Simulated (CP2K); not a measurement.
# HCN (SMILES C#N): revPBE-D3(BJ)/TZV2P-MOLOPT-PBE-GTH (core potential)

What is the vertical singlet–triplet gap of HCN at revPBE-D3(BJ)/TZV2P-MOLOPT-PBE-GTH (core potential)? 

The results are computed with CP2K 2026.2.

4 further runs of the same task are left out: 2 that didn't finish, 2 set aside as unsound or not needed.

**The experiment to reproduce.**

NIST CCCBDB quotes, for the gas: dipole moment 2.98 D.

The results are compared with them further down.

### 1 The molecule

HCN: 3 atoms, total charge 0, spin state singlet. SMILES: `C#N`. The shape is that of a PBE0-D4/def2-TZVP optimisation.

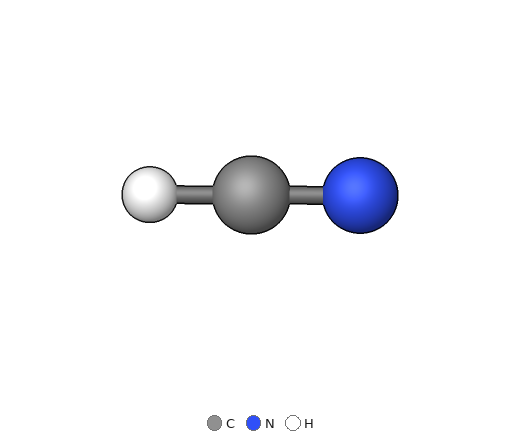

Viewed from a chosen angle; carbon grey, nitrogen blue, hydrogen white.

### 2 The energy at revPBE-D3(BJ)/TZV2P-MOLOPT-PBE-GTH (core potential)

Input file calc.inp:

```
&GLOBAL
    PROJECT_NAME calc
    RUN_TYPE ENERGY
    PRINT_LEVEL MEDIUM
&END GLOBAL

&FORCE_EVAL
    METHOD QS
    &DFT
        BASIS_SET_FILE_NAME BASIS_MOLOPT_UZH
        POTENTIAL_FILE_NAME POTENTIAL_UZH
        &QS
            METHOD GPW
            EPS_DEFAULT 1.0E-10
        &END QS
        # plane-wave cutoff in Ry
        &MGRID
            CUTOFF 400
            REL_CUTOFF 50
            NGRIDS 4
        &END MGRID
        # no periodic images
        &POISSON
            PERIODIC NONE
            POISSON_SOLVER MULTIPOLE
        &END POISSON
        &SCF
            SCF_GUESS ATOMIC
            EPS_SCF 1.0E-06
            MAX_SCF 80
            ADDED_MOS 3
            &DIAGONALIZATION
                ALGORITHM STANDARD
            &END DIAGONALIZATION
            &MIXING
                METHOD PULAY_MIXING
                ALPHA 0.3
                NBUFFER 8
            &END MIXING
        &END SCF
        # functional
        &XC
            &XC_FUNCTIONAL
                &PBE
                    PARAMETRIZATION REVPBE
                &END PBE
            &END XC_FUNCTIONAL
            &VDW_POTENTIAL
                POTENTIAL_TYPE PAIR_POTENTIAL
                &PAIR_POTENTIAL
                    TYPE DFTD3(BJ)
                    PARAMETER_FILE_NAME dftd3.dat
                    REFERENCE_FUNCTIONAL revPBE
                    R_CUTOFF 15
                &END PAIR_POTENTIAL
            &END VDW_POTENTIAL
        &END XC
        # extra output
        &PRINT
            &MOMENTS
                PERIODIC F
                REFERENCE COM
                MAX_MOMENT 1
            &END MOMENTS
            &MO ON
                ENERGIES T
                OCCUPATION_NUMBERS T
                NDIGITS 6
                &EACH
                    QS_SCF 0
                &END EACH
                ADD_LAST NUMERIC
            &END MO
            &HIRSHFELD OFF
            &END HIRSHFELD
        &END PRINT
    &END DFT
    # atoms, cell and kinds
    &SUBSYS
        &CELL
            ABC 7.5 9.1 7.5
            PERIODIC NONE
        &END CELL
        &COORD
            C     -0.005600    -0.024400    -0.005600
            N      0.252000     1.061000     0.255200
            H     -0.246400    -1.036600    -0.249500
        &END COORD
        &TOPOLOGY
            &CENTER_COORDINATES
            &END CENTER_COORDINATES
        &END TOPOLOGY
        &KIND C
            BASIS_SET TZV2P-MOLOPT-PBE-GTH-q4
            POTENTIAL GTH-PBE-q4
        &END KIND
        &KIND N
            BASIS_SET TZV2P-MOLOPT-PBE-GTH-q5
            POTENTIAL GTH-PBE-q5
        &END KIND
        &KIND H
            BASIS_SET TZV2P-MOLOPT-PBE-GTH-q1
            POTENTIAL GTH-PBE-q1
        &END KIND
    &END SUBSYS
&END FORCE_EVAL
```

The run is started by

```console
$ OMP_NUM_THREADS=1 cp2k.psmp -i calc.inp > calc.out 2>&1
```

Log:

```text
CP2K| version string:                                       CP2K version 2026.2
 CP2K| Input file name                                                  calc.inp

 GLOBAL| Basis set file name                                    BASIS_MOLOPT_UZH
 GLOBAL| Potential file name                                       POTENTIAL_UZH
 GLOBAL| Coordinate file name                                      __STD_INPUT__
 GLOBAL| Method name                                                        CP2K
 GLOBAL| Project name                                                       calc
 GLOBAL| Run type                                                         ENERGY
 GLOBAL| FFT library                                                       FFTW3
 GLOBAL| Diagonalization library                                       ScaLAPACK
 GLOBAL| Global print level                                               MEDIUM
 GLOBAL| Total number of message passing processes                             1
 GLOBAL| Number of threads for this process                                    1
 GLOBAL| CPU model name                                 Intel(R) Xeon(R) 6975P-C

 CELL| Volume [angstrom^3]:                                           511.875000
 CELL| Vector a [angstrom]:       7.500     0.000     0.000   |a| =     7.500000
 CELL| Vector b [angstrom]:       0.000     9.100     0.000   |b| =     9.100000
 CELL| Vector c [angstrom]:       0.000     0.000     7.500   |c| =     7.500000
 CELL| Angle (b,c), alpha [degree]:                                    90.000000
 CELL| Angle (a,c), beta  [degree]:                                    90.000000
 CELL| Angle (a,b), gamma [degree]:                                    90.000000
 CELL| Numerically orthorhombic:                                             YES
 CELL| Periodicity                                                          NONE

 GENERATE|  Preliminary Number of Bonds generated:                             0
 GENERATE|  Achieved consistency in connectivity generation.

 PW_GRID| Information for grid number                                          1
 PW_GRID| Cutoff [a.u.]                                                     38.4
 PW_GRID| spherical cutoff:                                                   NO
 PW_GRID|   Bounds   1              0      49                Points:          50
 PW_GRID|   Bounds   2              0      49                Points:          50
 PW_GRID|   Bounds   3              0      49                Points:          50
 PW_GRID| Volume element (a.u.^3)  0.2763E-01     Volume (a.u.^3)      3454.3038
 PW_GRID| Grid span                                                    HALFSPACE

 DFT| Spin restricted Kohn-Sham (RKS) calculation                            RKS
 DFT| Multiplicity                                                             1
 DFT| Number of spin states                                                    1
 DFT| Charge                                                                   0
 DFT| Self-interaction correction (SIC)                                       NO
 DFT| Cutoffs: density                                              1.000000E-10
 DFT|          gradient                                             1.000000E-10
 DFT|          tau                                                  1.000000E-10
 DFT|          cutoff_smoothing_range                               0.000000E+00
 DFT| XC density smoothing                                                  NONE
 DFT| XC derivatives                                                          PW

 FUNCTIONAL| PBE:

 vdW POTENTIAL|                                                   Pair Potential
 vdW POTENTIAL|          DFT-D3 (Version 3.1)
 vdW POTENTIAL|          Potential Form: S. Grimme et al, JCP 132: 154104 (2010)
 vdW POTENTIAL|          BJ Damping: S. Grimme et al, JCC 32: 1456 (2011)
 vdW POTENTIAL|          Cutoff Radius [Bohr]:                             28.35
 vdW POTENTIAL|          s6 Scaling Factor:                               1.0000
 vdW POTENTIAL|          a1 Damping Factor:                               0.5238
 vdW POTENTIAL|          s8 Scaling Factor:                               2.3550
 vdW POTENTIAL|          a2 Damping Factor:                               3.5016
 vdW POTENTIAL|          Cutoff for CN calculation:                   0.1000E-05

 QS| Method:                                                                 GPW
 QS| Density plane wave grid type                        NON-SPHERICAL FULLSPACE
 QS| Number of grid levels:                                                    4
 QS| Density cutoff [a.u.]:                                                200.0
 QS| Multi grid cutoff [a.u.]: 1) grid level                               200.0
 QS|                           2) grid level                                66.7
 QS|                           3) grid level                                22.2
 QS|                           4) grid level                                 7.4
 QS| Grid level progression factor:                                          3.0
 QS| Relative density cutoff [a.u.]:                                        25.0
 QS| Interaction thresholds: eps_pgf_orb:                                1.0E-05
 QS|                         eps_filter_matrix:                          0.0E+00
 QS|                         eps_core_charge:                            1.0E-12
 QS|                         eps_rho_gspace:                             1.0E-10
 QS|                         eps_rho_rspace:                             1.0E-10
 QS|                         eps_gvg_rspace:                             1.0E-05
 QS|                         eps_ppl:                                    1.0E-02
[... 163 lines left out ...]
                  Iteration          Convergence                     Energy [au]
[... 8 lines left out ...]
                                        Band Energy ::           -1.313808155897
[... 1 line left out ...]
                                   Potential Energy ::           -8.676665504931
[... 2 lines left out ...]
                                          XC Energy ::           -1.378447971455
[... 1 line left out ...]
                       Total Pseudopotential Energy ::          -11.723548360395
[... 1 line left out ...]
                    Nonlocal Pseudopotential Energy ::            0.664309474867
[... 31 lines left out ...]
 Energy components [Hartree]           Total Energy ::           -9.545362808313
[... 1 line left out ...]
                                     Kinetic Energy ::            6.745978583143
[... 2 lines left out ...]
                                        Core Energy ::          -15.540228649107
[... 1 line left out ...]
                                     Coulomb Energy ::            8.157869495356
[... 1 line left out ...]
                       Local Pseudopotential Energy ::          -23.273152293080
[... 21 lines left out ...]
                  Iteration          Convergence                     Energy [au]
[... 7 lines left out ...]
                                        Band Energy ::           -0.198799540676
[... 1 line left out ...]
                                   Potential Energy ::           -0.887017633158
[... 2 lines left out ...]
                                          XC Energy ::           -0.244447840446
[... 1 line left out ...]
                       Total Pseudopotential Energy ::           -0.960851778720
[... 1 line left out ...]
                    Nonlocal Pseudopotential Energy ::            0.000000000000
[... 22 lines left out ...]
  Decoupling Energy:                                              -0.0000030933
[... 3 lines left out ...]
  Decoupling Energy:                                               0.0001021656
[... 3 lines left out ...]
  Decoupling Energy:                                               0.0002510373
[... 3 lines left out ...]
  Decoupling Energy:                                               0.0003138131
[... 3 lines left out ...]
  Decoupling Energy:                                               0.0003272215
[... 3 lines left out ...]
  Decoupling Energy:                                               0.0003278752
[... 3 lines left out ...]
  Decoupling Energy:                                               0.0003278712
[... 3 lines left out ...]
  Decoupling Energy:                                               0.0003278770
[... 2 lines left out ...]
  *** SCF run converged in    15 steps ***

  Electronic density on regular grids:        -10.0000000000        0.0000000000
  Core density on regular grids:                9.9999999994       -0.0000000006
  Total charge density on r-space grids:       -0.0000000006
  Total charge density g-space grids:          -0.0000000006

  Overlap energy of the core charge distribution:               0.00000940508544
  Self energy of the core charge distribution:                -39.58553129857498
  Core Hamiltonian energy:                                     11.76939765020772
  Hartree energy:                                              16.14062497199534
  Exchange-correlation energy:                                 -4.53621097502511
  Dispersion energy:                                           -0.00234924284488

  Total energy:                                               -16.21405948915648

 MO| EIGENVALUES AND OCCUPATION NUMBERS
 MO|
 MO|  Index      Eigenvalue [a.u.]        Eigenvalue [eV]             Occupation
 MO|      1              -0.849011             -23.102754               2.000000
 MO|      2              -0.554019             -15.075630               2.000000
 MO|      3              -0.332327              -9.043080               2.000000
[... 4 lines of this table left out ...]
 MO|      8               0.042685               1.161508               0.000000
 MO| Sum:                                                              10.000000
 MO| E(Fermi):           -0.329790 a.u.         -8.974041 eV
 MO| Band gap:            0.299802 a.u.          8.158028 eV

 !-----------------------------------------------------------------------------!
                     Mulliken Population Analysis

 #  Atom  Element  Kind  Atomic population                           Net charge
       1     C        1          3.659234                              0.340766
       2     N        2          5.428039                             -0.428039
       3     H        3          0.912727                              0.087273
 # Total charge                             10.000000                  0.000000

 !-----------------------------------------------------------------------------!

 ELECTRIC/MAGNETIC MOMENTS
  Reference Point [Bohr]              7.30592328      9.52079980      7.30874442
  Charges
    Electronic=    -10.00000000    Core=    10.00000000    Total=     0.00000000
  Dipoles are based on the traditional operator.
  Dipole moment [Debye]
    X= -0.6677667E+00 Y= -0.2784579E+01 Z= -0.6762009E+00  Total=      2.9422851

 ENERGY| Total FORCE_EVAL ( QS ) energy [hartree]            -16.214059489156476

 MEMORY| Estimated peak process memory [MiB]                                 903

 -------------------------------------------------------------------------------
 ----                             MULTIGRID INFO                            ----
 -------------------------------------------------------------------------------
 count for grid        1:          30880          cutoff [a.u.]          200.00
 count for grid        2:          15759          cutoff [a.u.]           66.67
 count for grid        3:           7821          cutoff [a.u.]           22.22
 count for grid        4:           3767          cutoff [a.u.]            7.41
 total gridlevel count  :          58227

 -------------------------------------------------------------------------------
 -                                                                             -
 -                                T I M I N G                                  -
 -                                                                             -
 -------------------------------------------------------------------------------
 SUBROUTINE                       CALLS  ASD         SELF TIME        TOTAL TIME
                                MAXIMUM       AVERAGE  MAXIMUM  AVERAGE  MAXIMUM
 CP2K                                 1  1.0    0.073    0.073   11.094   11.094
 qs_energies                          1  2.0    0.000    0.000   10.737   10.737
 scf_env_do_scf                       1  3.0    0.000    0.000   10.482   10.482
 scf_env_do_scf_inner_loop           15  4.0    0.001    0.001   10.482   10.482
 qs_ks_update_qs_env                 15  5.0    0.000    0.000    7.810    7.810
 rebuild_ks_matrix                   15  6.0    0.000    0.000    7.809    7.809
 qs_ks_build_kohn_sham_matrix        15  7.0    0.002    0.002    7.809    7.809
 qs_vxc_create                       15  8.0    0.001    0.001    5.856    5.856
 xc_vxc_pw_create                    15  9.0    0.088    0.088    5.855    5.855
 fft_wrap_pw1pw2                    275 10.1    0.002    0.002    5.388    5.388
 fft_wrap_pw1pw2_200                182 11.4    0.099    0.099    5.255    5.255
 xc_rho_set_and_dset_create          15 10.0    0.088    0.088    3.597    3.597
 fft3d_s                            276 12.0    3.295    3.295    3.305    3.305
 xc_pw_derive                        90 11.0    0.001    0.001    3.057    3.057
 xc_pw_divergence                    15 10.0    0.000    0.000    2.123    2.123
 -------------------------------------------------------------------------------

 -------------------------------------------------------------------------------
```

Wall time 12 s (1 thread of Intel Xeon 6975P-C (Granite Rapids), shared host); peak memory 0.88 GiB.

[end of part 1 of 2]
